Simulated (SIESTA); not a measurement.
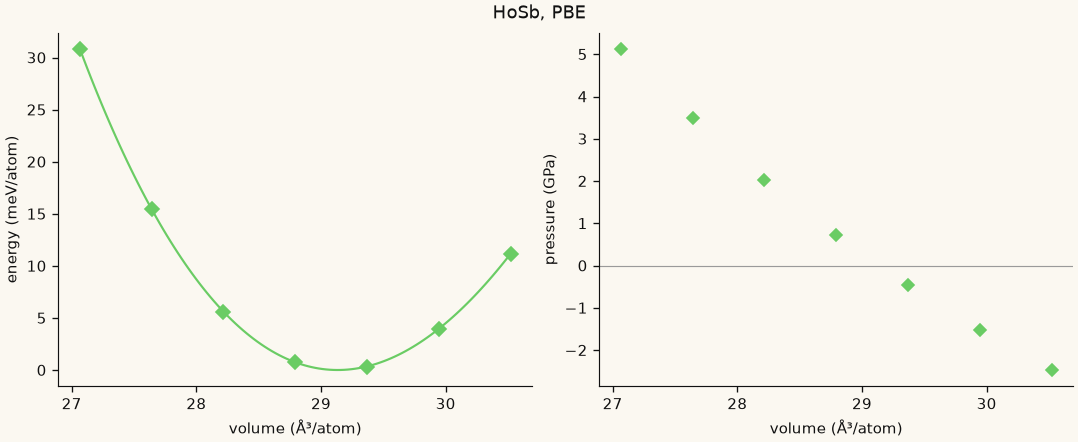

The picture above shows the energy and pressure against volume for HoSb, space group Fm-3m (No. 225).

Cell as given: a = 4.335 Å, b = 4.335 Å, c = 4.335 Å, α = 60.00°, β = 60.00°, γ = 60.00°; 2 atoms.

Calculation (SIESTA 5.4.2): DFT in numerical atomic orbitals with pseudopotentials, collinear spins; energies at scaled volumes of the given cell, shape and fractions fixed, counted from the fit's minimum, third-order Birch-Murnaghan fit. Level: PBE, collinear spin.

- k mesh: 8×8×8
- occupations: Fermi–Dirac
- smearing width: 0.05 eV
- potentials: SG15 1.2 with PseudoDojo 3+ lanthanides (4f in the core), converted to PSML
- program settings: basis DZP, mesh cutoff 800 Ry

**How stiff is the solid, and where is its volume at rest?**

A third-order Birch–Murnaghan fit gives V0 = 29.13 Å³/atom, B0 = 58.9 GPa and B′ = 4.5.

**Read off the course of the pressure.**

It falls from 5.13 GPa at volume 27.07 Å³/atom to −2.47 GPa at 30.52 Å³/atom, and changes sign near 29.14 Å³/atom.

Caveats: may lie on a higher state; mulliken charges of long orbitals; short basis over semicore shells; trivalent lanthanide file without f moment.

Time and hardware: the PBE equation of state behind this (2 atoms in its input) took 15 min of wall time on one thread of Arm Neoverse V2. The host was shared with other jobs, which can slow a run.
